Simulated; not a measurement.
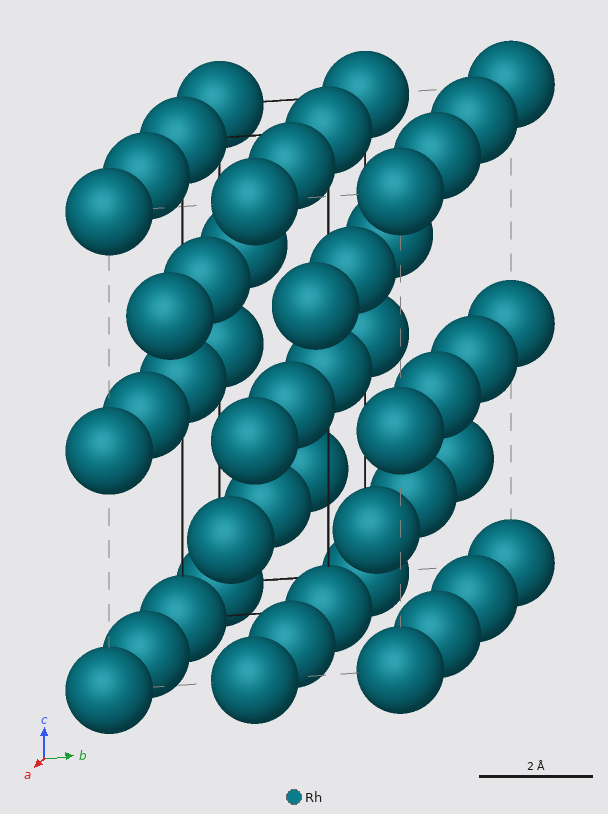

Crystal structure, spheres-only style, seen slightly off an axis. The conventional unit cell (solid box) is repeated to 3×2×1 cells. Cell: a = 2.679 Å, b = 2.679 Å, c = 8.732 Å, α = 90.00°, β = 90.00°, γ = 120.00°.

Describe the crystal.

- The element is rhodium.
- The lattice is primitive hexagonal and the space group P6_3/mmc (No. 194).
- In terms of structure types, this is double hexagonal close-packed (α-La type).
- The cell holds four atoms.
- Every Rh atom has twelve Rh at about 2.7 Å as neighbours.

Starting structure: a structure listed in the Materials Project. Earlier steps of the study may have refined or changed the cell and positions. It went into a calculation with the program.

Timing: the PBEsol single point behind this (4 atoms in its input) needed 6.4 s (wall time) on one thread of Intel Xeon 6975P-C (Granite Rapids), with a peak memory of 0.55 GiB. The host was shared with other jobs. The program was a development build.
